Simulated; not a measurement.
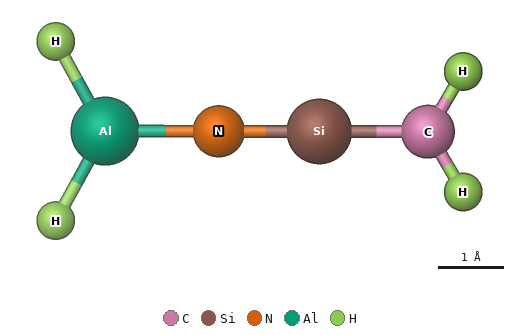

**Figure 1.** The structure (ball-and-stick view, seen on its broad side). Sticks mark near contacts.

Run report: CH4AlNSi, single-point calculation

System: CH4AlNSi.
Method: RHF-CCSD(T), frozen core/def2-TZVPP.

The geometry comes from this level: PBE0-D4/def2-TZVP.

Input:
```yaml
crystal:
  periodic: [false, false, false]
  atoms:
    - {symbol: C, position_ang: [1.164961, 2.541343, -0.579595]}
    - {symbol: Si, position_ang: [0.396081, 1.081503, -0.250744]}
    - {symbol: N, position_ang: [-0.315611, -0.268900, 0.054222]}
    - {symbol: Al, position_ang: [-1.120122, -1.796413, 0.398361]}
    - {symbol: H, position_ang: [0.789146, 3.193828, -1.355572]}
    - {symbol: H, position_ang: [2.041095, 2.835583, -0.018344]}
    - {symbol: H, position_ang: [-2.397065, -2.193904, -0.448601]}
    - {symbol: H, position_ang: [-0.540791, -2.722313, 1.544289]}
basis:
  gaussian: {orbitals: def2-TZVPP}
correlation: {method: ccsd_t}
```

Machine: 2 threads of Arm Neoverse V1, 95 GiB of memory available, shared host.

Launch command:
```bash
dft run in.yaml --threads 2 --pin off --events-out ev --progress --plain --max-ram 4352MiB
```

The program's output:
```
Functional definition: HF
  name "HF"
  cite "Fock, Z. Phys. 61, 126 (1930) doi:10.1007/BF01340294"
  parent pbe
  exchange = exact_x
  correlation = 0
1187 factors; integrals over basis functions are off by at most 1.1e-3 eV
mean field evaluation 1: about -17014.8107 eV, gradient 4.9e1 eV
mean field evaluation 2: about -17014.9680 eV, gradient 4.9e1 eV
mean field evaluation 4: about -17020.2923 eV, gradient 5.7e0 eV
mean field evaluation 8: about -17020.4286 eV, gradient 6.0e-1 eV
mean field evaluation 16: about -17014.8129 eV, gradient 4.9e1 eV
mean field evaluation 32: about -17011.1564 eV, gradient 1.2e1 eV
mean field -17020.43163884 eV, -625.4893258644 hartree, gradient 9.5e-6 eV, S^2 0.000000; 1 other end points of the search recorded, 0 dependent functions left out
12 core orbitals not correlated: weight in the atoms' cores, before any rotation towards them, 1.000 or more for the frozen orbitals, at most 0.000 for the correlated occupied ones
reference -17020.43163884 eV, -625.4893258644 hartree; 10, 10 occupied and 180, 180 virtual orbitals, 1187 factors
second order -15.06920251 eV of doubles, -0.00000000 eV of singles
cycle   1  -15.24573659 eV  change   -1.8e-1 eV  update   1.1e-1
cycle   2  -15.70984539 eV  change   -4.6e-1 eV  update   3.8e-2
cycle   3  -15.85493532 eV  change   -1.5e-1 eV  update   2.1e-2
cycle   4  -15.84495260 eV  change    1.0e-2 eV  update   5.7e-3
cycle   5  -15.84424000 eV  change    7.1e-4 eV  update   2.7e-3
cycle   6  -15.84483365 eV  change   -5.9e-4 eV  update   9.4e-4
cycle   7  -15.84441116 eV  change    4.2e-4 eV  update   3.8e-4
cycle   8  -15.84451666 eV  change   -1.1e-4 eV  update   1.4e-4
cycle   9  -15.84456370 eV  change   -4.7e-5 eV  update   5.1e-5
cycle  10  -15.84454817 eV  change    1.6e-5 eV  update   1.9e-5
```

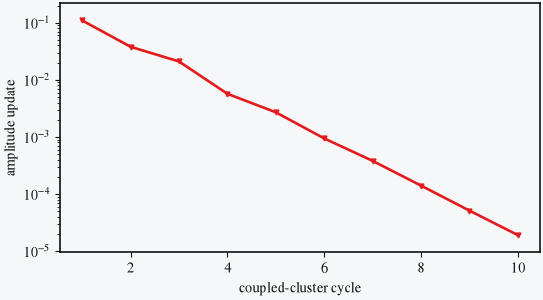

**Figure 2.** Convergence of the coupled-cluster equations: amplitude update against the coupled-cluster cycle. The residual falls at every step.

```
perturbative correction -0.76737253 eV, -0.0282004205 hartree
Total energy: -17037.04355955 eV, -626.0998026904 hartree
```

Results in brief:

| quantity | value |
| --- | --- |
| outcome | converged |
| total energy | −17037.0436 eV |
| mean-field energy | −17020.4316 eV |
| CCSD correlation | −15.8445 eV |
| (T) correction | −0.7674 eV |
| T1 diagnostic | 0.017 |
| SCF solution under orbital rotations | stable |
| wall time | 54 s (CPU time 1.8 min) |
| peak memory | 2.3 GiB |
